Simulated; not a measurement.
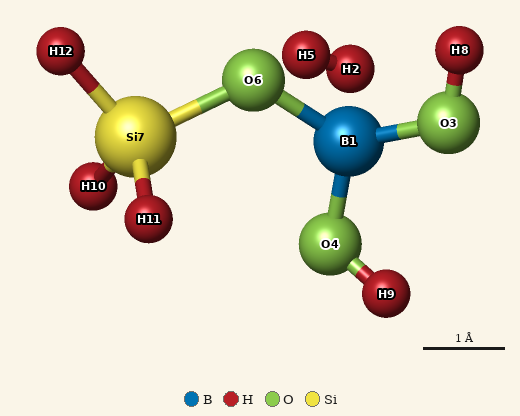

**Figure 1.** The starting structure (ball-and-stick view, seen at a tilt; atoms are numbered from 1 in the order of the input).

## Geometry relaxation, with input and output: BSiH$_{7}$O$_{3}$ (part 1 of 2)

- system: BSiH$_{7}$O$_{3}$
- method: RKS PBE0-D4/def2-TZVP

The geometry is a transition state displaced along its imaginary mode. The reaction was set up to form B1–O6 and H2–H5 and to break B1–H2 and H5–O6 (atoms counted from 1 in the order of the input); sticks are drawn by distance alone. Figures and captions count atoms from 1; the log counts them from 0 in places.

## The input
```yaml
crystal:
  periodic: [false, false, false]
  atoms:
    - {symbol: B, position_ang: [0.894023, 0.157079, 0.052526]}
    - {symbol: H, position_ang: [1.056538, 0.827236, -1.381271]}
    - {symbol: O, position_ang: [1.866992, 0.779480, 0.828772]}
    - {symbol: O, position_ang: [1.066325, -1.193156, -0.193553]}
    - {symbol: H, position_ang: [0.401806, 0.913158, -1.160279]}
    - {symbol: O, position_ang: [-0.495467, 0.649501, 0.066994]}
    - {symbol: Si, position_ang: [-1.784360, -0.361079, 0.105939]}
    - {symbol: H, position_ang: [1.727985, 1.719524, 0.963749]}
    - {symbol: H, position_ang: [1.788747, -1.569483, 0.318599]}
    - {symbol: H, position_ang: [-1.835227, -1.269386, -1.075075]}
    - {symbol: H, position_ang: [-1.686584, -1.139491, 1.359874]}
    - {symbol: H, position_ang: [-3.000877, 0.486818, 0.113526]}
basis:
  gaussian: {orbitals: def2-TZVP}
hamiltonian: {xc: pbe0, dispersion: d4}
relax: {f_tol: 0.005, max_steps: 200}
```

Run on 8 threads of Intel Xeon, 31 GiB of memory available, shared host.

Launched with:
```bash
dft run in.yaml --threads 8 --pin off --events-out ev --progress --plain --max-ram 19148MiB
```

## Output
```
Functional definition: PBE0
  name "PBE0"
  cite "Adamo & Barone, J. Chem. Phys. 110, 6158 (1999) doi:10.1063/1.478522"
  cite "Perdew, Burke & Ernzerhof, Phys. Rev. Lett. 77, 3865 (1996) doi:10.1103/PhysRevLett.77.3865"
  parent pbe
  parameter a = 0.25
  parameter kappa = 0.804
  parameter beta = 0.06672455060314922
  exchange = (1 - a)*pbe_x(kappa = kappa, mu = beta*pi^2/3) + a*exact_x
  correlation = pbe_c(beta = beta)
1198 factors; their error is unknown
mean field evaluation 1: about -14794.7660 eV, gradient 7.8e1 eV
mean field evaluation 2: about -14781.7291 eV, gradient 1.2e2 eV
mean field evaluation 4: about -14804.1050 eV, gradient 6.6e0 eV
mean field evaluation 8: about -14804.1698 eV, gradient 3.0e-2 eV
mean field evaluation 16: about -14804.2153 eV, gradient 6.9e-5 eV
mean field -14804.21525416 eV, -544.0448759329 hartree, gradient 6.9e-5 eV, S^2 0.000000; 0 other end points of the search recorded, 0 dependent functions left out
the calculation of the forces begins
reference -14804.21528871 eV, -544.0448772024 hartree; 25, 25 occupied and 178, 178 virtual orbitals, 1198 factors
relax step   1: F+E_penalty+E_count = -14804.40587254 eV  Δ(F+E_penalty+E_count) = +0.000e0 eV  max|allowed force component| = 3.680e0 eV/Å  Δτ_max = 0.0000 Å  (27 SCF iters, accepted)
these checks for a lower state are left out or cut short: starts, cluster_reference, orbital_swaps, neighbouring_geometries, increment
1198 factors; their error is unknown
mean field -14804.82596841 eV, -544.0673192677 hartree, gradient 1.3e-5 eV, S^2 0.000000; 0 other end points of the search recorded, 0 dependent functions left out
[... from here on the field's lines of each further geometry are left out, up to the last ...]
relax step   2: F+E_penalty+E_count = -14805.01567353 eV  Δ(F+E_penalty+E_count) = -6.098e-1 eV  max|allowed force component| = 1.554e0 eV/Å  Δτ_max = 0.1944 Å  (29 SCF iters, accepted)
relax step   3: F+E_penalty+E_count = -14805.56813581 eV  Δ(F+E_penalty+E_count) = -5.525e-1 eV  max|allowed force component| = 1.198e0 eV/Å  Δτ_max = 0.1948 Å  (36 SCF iters, accepted)
relax step   4: F+E_penalty+E_count = -14805.91267317 eV  Δ(F+E_penalty+E_count) = -3.445e-1 eV  max|allowed force component| = 4.376e-1 eV/Å  Δτ_max = 0.1948 Å  (36 SCF iters, accepted)
relax step   5: F+E_penalty+E_count = -14806.03482567 eV  Δ(F+E_penalty+E_count) = -1.222e-1 eV  max|allowed force component| = 4.181e-1 eV/Å  Δτ_max = 0.1946 Å  (30 SCF iters, accepted)
relax step   6: F+E_penalty+E_count = -14806.09530898 eV  Δ(F+E_penalty+E_count) = -6.048e-2 eV  max|allowed force component| = 2.366e-1 eV/Å  Δτ_max = 0.1993 Å  (30 SCF iters, accepted)
relax step   7: F+E_penalty+E_count = -14806.12151847 eV  Δ(F+E_penalty+E_count) = -2.621e-2 eV  max|allowed force component| = 1.585e-1 eV/Å  Δτ_max = 0.1997 Å  (30 SCF iters, accepted)
relax step   8: F+E_penalty+E_count = -14806.13099022 eV  Δ(F+E_penalty+E_count) = -9.472e-3 eV  max|allowed force component| = 2.629e-1 eV/Å  Δτ_max = 0.1118 Å  (30 SCF iters, accepted)
relax step   9: F+E_penalty+E_count = -14806.13650372 eV  Δ(F+E_penalty+E_count) = -5.514e-3 eV  max|allowed force component| = 1.552e-1 eV/Å  Δτ_max = 0.2000 Å  (30 SCF iters, accepted)
relax step  10: F+E_penalty+E_count = -14806.13788423 eV  Δ(F+E_penalty+E_count) = -1.381e-3 eV  max|allowed force component| = 1.017e-2 eV/Å  Δτ_max = 0.0382 Å  (31 SCF iters, accepted)
relax step  11: F+E_penalty+E_count = -14806.13835164 eV  Δ(F+E_penalty+E_count) = -4.674e-4 eV  max|allowed force component| = 7.200e-2 eV/Å  Δτ_max = 0.0407 Å  (31 SCF iters, accepted)
relax step  12: F+E_penalty+E_count = -14806.13867044 eV  Δ(F+E_penalty+E_count) = -3.188e-4 eV  max|allowed force component| = 6.553e-2 eV/Å  Δτ_max = 0.0377 Å  (31 SCF iters, accepted)
relax step  13: F+E_penalty+E_count = -14806.13887442 eV  Δ(F+E_penalty+E_count) = -2.040e-4 eV  max|allowed force component| = 8.246e-2 eV/Å  Δτ_max = 0.0378 Å  (31 SCF iters, accepted)
relax step  14: F+E_penalty+E_count = -14806.13909847 eV  Δ(F+E_penalty+E_count) = -2.241e-4 eV  max|allowed force component| = 5.877e-2 eV/Å  Δτ_max = 0.0225 Å  (32 SCF iters, accepted)
relax step  15: F+E_penalty+E_count = -14806.13928191 eV  Δ(F+E_penalty+E_count) = -1.834e-4 eV  max|allowed force component| = 4.146e-2 eV/Å  Δτ_max = 0.0294 Å  (31 SCF iters, accepted)
relax step  16: F+E_penalty+E_count = -14806.13856574 eV  Δ(F+E_penalty+E_count) = +7.162e-4 eV  max|allowed force component| = 2.935e-1 eV/Å  Δτ_max = 0.0901 Å  (30 SCF iters, rejected (line search))
relax step  17: F+E_penalty+E_count = -14806.13901210 eV  Δ(F+E_penalty+E_count) = +2.698e-4 eV  max|allowed force component| = 1.063e-1 eV/Å  Δτ_max = 0.0190 Å  (32 SCF iters, rejected (line search))
relax step  18: F+E_penalty+E_count = -14806.13936918 eV  Δ(F+E_penalty+E_count) = -8.726e-5 eV  max|allowed force component| = 4.558e-3 eV/Å  Δτ_max = 0.0091 Å  (33 SCF iters, accepted)
relax step  19: F+E_penalty+E_count = -14806.13937641 eV  Δ(F+E_penalty+E_count) = -7.233e-6 eV  max|allowed force component| = 1.874e-1 eV/Å  Δτ_max = 0.0868 Å  (30 SCF iters, accepted)
relax step  20: F+E_penalty+E_count = -14806.13983191 eV  Δ(F+E_penalty+E_count) = -4.555e-4 eV  max|allowed force component| = 4.338e-2 eV/Å  Δτ_max = 0.0084 Å  (32 SCF iters, accepted)
relax step  21: F+E_penalty+E_count = -14806.14003419 eV  Δ(F+E_penalty+E_count) = -2.023e-4 eV  max|allowed force component| = 6.658e-2 eV/Å  Δτ_max = 0.0365 Å  (31 SCF iters, accepted)
relax step  22: F+E_penalty+E_count = -14806.14005666 eV  Δ(F+E_penalty+E_count) = -2.247e-5 eV  max|allowed force component| = 1.552e-1 eV/Å  Δτ_max = 0.0491 Å  (31 SCF iters, accepted)
relax step  23: F+E_penalty+E_count = -14806.14047323 eV  Δ(F+E_penalty+E_count) = -4.166e-4 eV  max|allowed force component| = 4.543e-2 eV/Å  Δτ_max = 0.0141 Å  (32 SCF iters, accepted)
relax step  24: F+E_penalty+E_count = -14806.14074796 eV  Δ(F+E_penalty+E_count) = -2.747e-4 eV  max|allowed force component| = 6.922e-3 eV/Å  Δτ_max = 0.0394 Å  (31 SCF iters, accepted)
relax step  25: F+E_penalty+E_count = -14806.10204535 eV  Δ(F+E_penalty+E_count) = +3.870e-2 eV  max|allowed force component| = 1.129e0 eV/Å  Δτ_max = 0.1952 Å  (30 SCF iters, rejected (line search))
relax step  26: F+E_penalty+E_count = -14806.14069953 eV  Δ(F+E_penalty+E_count) = +4.843e-5 eV  max|allowed force component| = 6.061e-2 eV/Å  Δτ_max = 0.0092 Å  (32 SCF iters, rejected (line search))
relax step  27: F+E_penalty+E_count = -14806.14078701 eV  Δ(F+E_penalty+E_count) = -3.905e-5 eV  max|allowed force component| = 3.113e-3 eV/Å  Δτ_max = 0.0045 Å  (22 SCF iters, accepted)
relax step  28: F+E_penalty+E_count = -14806.13833622 eV  Δ(F+E_penalty+E_count) = +2.451e-3 eV  max|allowed force component| = 3.789e-1 eV/Å  Δτ_max = 0.0982 Å  (31 SCF iters, rejected (line search))
relax step  29: F+E_penalty+E_count = -14806.14098361 eV  Δ(F+E_penalty+E_count) = -1.966e-4 eV  max|allowed force component| = 6.447e-2 eV/Å  Δτ_max = 0.0479 Å  (31 SCF iters, accepted)
relax step  30: F+E_penalty+E_count = -14806.14112229 eV  Δ(F+E_penalty+E_count) = -1.387e-4 eV  max|allowed force component| = 8.414e-2 eV/Å  Δτ_max = 0.0318 Å  (31 SCF iters, accepted)
relax step  31: F+E_penalty+E_count = -14806.14133121 eV  Δ(F+E_penalty+E_count) = -2.089e-4 eV  max|allowed force component| = 6.673e-2 eV/Å  Δτ_max = 0.0270 Å  (32 SCF iters, accepted)
relax step  32: F+E_penalty+E_count = -14806.14158941 eV  Δ(F+E_penalty+E_count) = -2.582e-4 eV  max|allowed force component| = 7.411e-2 eV/Å  Δτ_max = 0.0504 Å  (31 SCF iters, accepted)
relax step  33: F+E_penalty+E_count = -14806.14174470 eV  Δ(F+E_penalty+E_count) = -1.553e-4 eV  max|allowed force component| = 8.296e-2 eV/Å  Δτ_max = 0.0364 Å  (31 SCF iters, accepted)
relax step  34: F+E_penalty+E_count = -14806.14193849 eV  Δ(F+E_penalty+E_count) = -1.938e-4 eV  max|allowed force component| = 5.183e-2 eV/Å  Δτ_max = 0.0182 Å  (32 SCF iters, accepted)
relax step  35: F+E_penalty+E_count = -14806.14216382 eV  Δ(F+E_penalty+E_count) = -2.253e-4 eV  max|allowed force component| = 3.279e-2 eV/Å  Δτ_max = 0.0337 Å  (31 SCF iters, accepted)
relax step  36: F+E_penalty+E_count = -14806.14185193 eV  Δ(F+E_penalty+E_count) = +3.119e-4 eV  max|allowed force component| = 1.652e-1 eV/Å  Δτ_max = 0.0870 Å  (30 SCF iters, rejected (line search))
relax step  37: F+E_penalty+E_count = -14806.14146823 eV  Δ(F+E_penalty+E_count) = +6.956e-4 eV  max|allowed force component| = 1.116e-1 eV/Å  Δτ_max = 0.0052 Å  (32 SCF iters, rejected (line search))
relax step  38: F+E_penalty+E_count = -14806.14220711 eV  Δ(F+E_penalty+E_count) = -4.329e-5 eV  max|allowed force component| = 2.709e-3 eV/Å  Δτ_max = 0.0025 Å  (22 SCF iters, accepted)
relax step  39: F+E_penalty+E_count = -14806.14195496 eV  Δ(F+E_penalty+E_count) = +2.521e-4 eV  max|allowed force component| = 1.638e-1 eV/Å  Δτ_max = 0.0969 Å  (30 SCF iters, rejected (line search))
relax step  40: F+E_penalty+E_count = -14806.14243964 eV  Δ(F+E_penalty+E_count) = -2.325e-4 eV  max|allowed force component| = 3.768e-2 eV/Å  Δτ_max = 0.0472 Å  (31 SCF iters, accepted)
relax step  41: F+E_penalty+E_count = -14806.14258637 eV  Δ(F+E_penalty+E_count) = -1.467e-4 eV  max|allowed force component| = 7.980e-2 eV/Å  Δτ_max = 0.0488 Å  (31 SCF iters, accepted)
relax step  42: F+E_penalty+E_count = -14806.14283318 eV  Δ(F+E_penalty+E_count) = -2.468e-4 eV  max|allowed force component| = 4.880e-2 eV/Å  Δτ_max = 0.0185 Å  (32 SCF iters, accepted)
relax step  43: F+E_penalty+E_count = -14806.14308301 eV  Δ(F+E_penalty+E_count) = -2.498e-4 eV  max|allowed force component| = 2.685e-2 eV/Å  Δτ_max = 0.0294 Å  (31 SCF iters, accepted)
relax step  44: F+E_penalty+E_count = -14806.13988438 eV  Δ(F+E_penalty+E_count) = +3.199e-3 eV  max|allowed force component| = 4.522e-1 eV/Å  Δτ_max = 0.1030 Å  (30 SCF iters, rejected (line search))
relax step  45: F+E_penalty+E_count = -14806.14265775 eV  Δ(F+E_penalty+E_count) = +4.253e-4 eV  max|allowed force component| = 1.011e-1 eV/Å  Δτ_max = 0.0302 Å  (32 SCF iters, rejected (line search))
relax step  46: F+E_penalty+E_count = -14806.14321369 eV  Δ(F+E_penalty+E_count) = -1.307e-4 eV  max|allowed force component| = 1.069e-2 eV/Å  Δτ_max = 0.0151 Å  (32 SCF iters, accepted)
relax step  47: F+E_penalty+E_count = -14806.14137312 eV  Δ(F+E_penalty+E_count) = +1.841e-3 eV  max|allowed force component| = 3.613e-1 eV/Å  Δτ_max = 0.0821 Å  (30 SCF iters, rejected (line search))
relax step  48: F+E_penalty+E_count = -14806.14315727 eV  Δ(F+E_penalty+E_count) = +5.641e-5 eV  max|allowed force component| = 4.934e-2 eV/Å  Δτ_max = 0.0066 Å  (32 SCF iters, rejected (line search))
the calculation of the forces begins
reference -14805.96423483 eV, -544.1091497872 hartree; 25, 25 occupied and 178, 178 virtual orbitals, 1198 factors
relax step  49: F+E_penalty+E_count = -14806.14324327 eV  Δ(F+E_penalty+E_count) = -2.958e-5 eV  max|allowed force component| = 3.491e-3 eV/Å  Δτ_max = 0.0032 Å  (22 SCF iters, accepted)
```

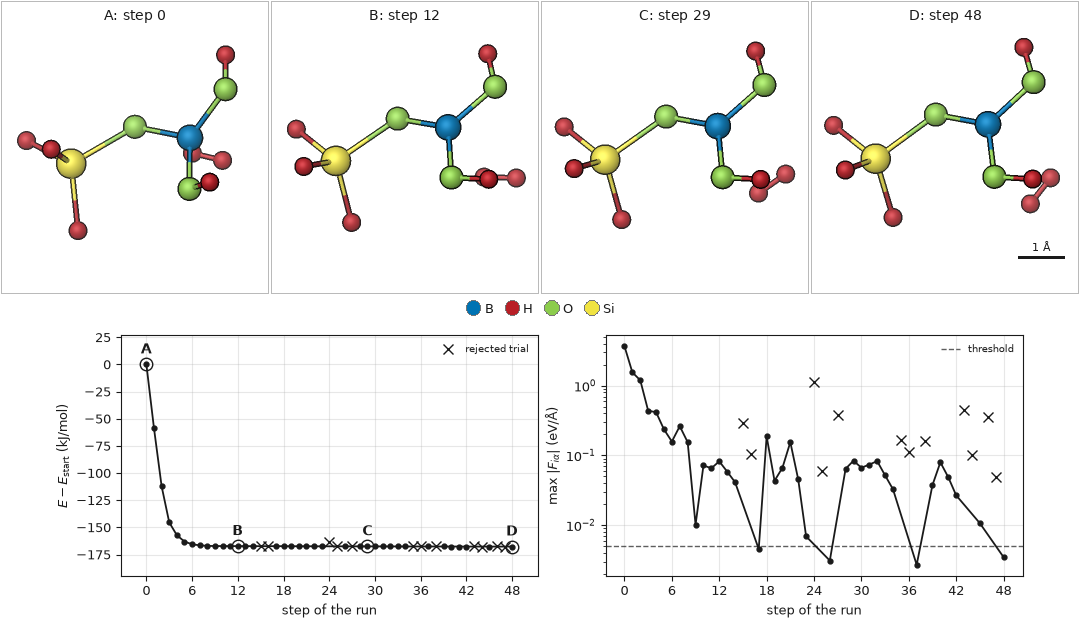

**Figure 2.** Frames of the relaxation (ball-and-stick view, seen at a tilt) above the curves, on which the letters mark them (the first geometry is step 0 here and step 1 in the log).

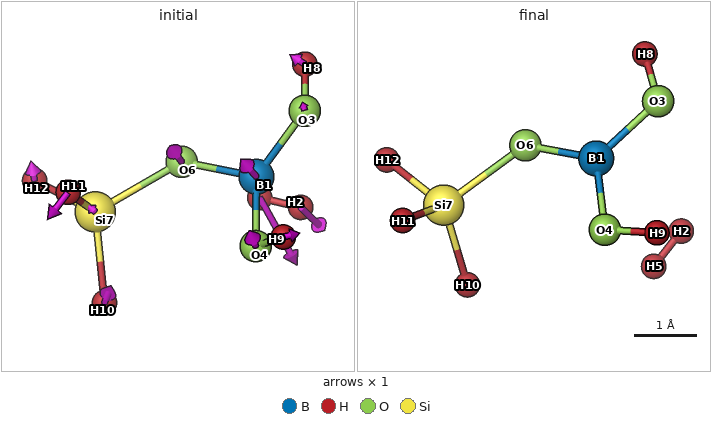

**Figure 3.** Before (left) and after (right) the relaxation, at one scale (ball-and-stick view, seen at a tilt). The pink arrows give the displacements, at true length. The energy falls by 167.6 kJ/mol in 48 geometry steps. Largest force component: 3.7 eV/Å at the start, 0.0035 eV/Å at the end. The line search rejected the trial steps at points 15, 16, 24, 25, 27, 35, 36, 38 and more (counted from 0) and went back. The atom that moves furthest after the best rigid fit is H5 (1.35 Å). By element the largest moves are H 1.35 Å, O 0.62 Å, B 0.59 Å, Si 0.18 Å. Distances before and after: B1–O6 1.474 → 1.365 Å, H2–H5 0.696 → 0.746 Å, B1–O3 1.392 → 1.366 Å, B1–O4 1.383 → 1.365 Å. Among the angles that change: B1–O6–Si7 122.4° → 130.1°, O6–Si7–H11 107.0° → 110.7°, O3–B1–O4 116.7° → 119.8°. (Atoms are counted from 1 in the order of the input.)

```
1198 factors; their error is unknown
mean field -14805.96419852 eV, -544.1091484525 hartree, gradient 2.3e-5 eV, S^2 0.000000; 1 other end points of the search recorded, 0 dependent functions left out
the calculation of the forces begins
reference -14805.96423483 eV, -544.1091497872 hartree; 25, 25 occupied and 178, 178 virtual orbitals, 1198 factors
Total energy: -14806.14327959 eV, -544.1157295605 hartree
Atom 0 at     0.822122     0.007616     0.624136 Å, force    -0.000446    -0.000524     0.001343 eV/Å
Atom 1 at     1.146646     1.198488    -2.224487 Å, force    -0.001945     0.002128    -0.001468 eV/Å
Atom 2 at     1.844434     0.836562     0.989359 Å, force    -0.000308     0.000245    -0.000543 eV/Å
Atom 3 at     1.095022    -1.264190     0.211699 Å, force     0.000576     0.000525    -0.000907 eV/Å
Atom 4 at     0.738169     0.595150    -2.386877 Å, force     0.000962    -0.003491     0.000954 eV/Å
Atom 5 at    -0.474225     0.432377     0.669745 Å, force    -0.000075     0.000661     0.000184 eV/Å
Atom 6 at    -1.865653    -0.353177     0.250387 Å, force     0.000671     0.000140    -0.000286 eV/Å
Atom 7 at     1.528179     1.701316     1.259296 Å, force     0.000550    -0.000551     0.001330 eV/Å
Atom 8 at     2.034894    -1.457837     0.212729 Å, force    -0.000093     0.000136     0.000116 eV/Å
Atom 9 at    -1.832658    -0.747465    -1.180431 Å, force     0.000076     0.000653    -0.000189 eV/Å
Atom 10 at    -2.065584    -1.556057     1.096309 Å, force     0.000049     0.000024    -0.000517 eV/Å
Atom 11 at    -2.971446     0.607419     0.477937 Å, force    -0.000018     0.000055    -0.000018 eV/Å
Dipole moment:     0.100768     0.127446     0.040398 e Å
```

## Trajectory as extended XYZ (Å, eV, eV/Å), 18 of the 49 frames kept, from step=1 to step=49
```
12
Properties=species:S:1:pos:R:3:forces:R:3 step=1 energy=-14804.40587
B     0.8940    0.1571    0.0525   -0.9645  -0.3040   1.8472
H     1.0565    0.8272   -1.3813    3.6796  -0.1592  -1.9922
O     1.8670    0.7795    0.8288   -0.3896  -0.0260  -0.7259
O     1.0663   -1.1932   -0.1936   -0.1377   0.3017   0.0108
H     0.4018    0.9132   -1.1603   -2.1712   0.8874  -0.4977
O    -0.4955    0.6495    0.0670    0.5784  -0.4124   1.1614
Si   -1.7844   -0.3611    0.1059   -0.2652  -0.2628   0.1934
H     1.7280    1.7195    0.9637   -0.1351  -0.0804   0.1034
H     1.7887   -1.5695    0.3186    0.0141   0.1707  -0.2105
H    -1.8352   -1.2694   -1.0751    0.0123   0.0683   0.0651
H    -1.6866   -1.1395    1.3599   -0.2033  -0.1976   0.0404
H    -3.0009    0.4868    0.1135   -0.0177   0.0143   0.0046
```

Run time: the PBE0-D4/def2-TZVP run behind this (12 atoms in its input) needed 52 s on 8 threads of Intel Xeon 6975P-C. The machine was shared with other jobs. The program was a development build.
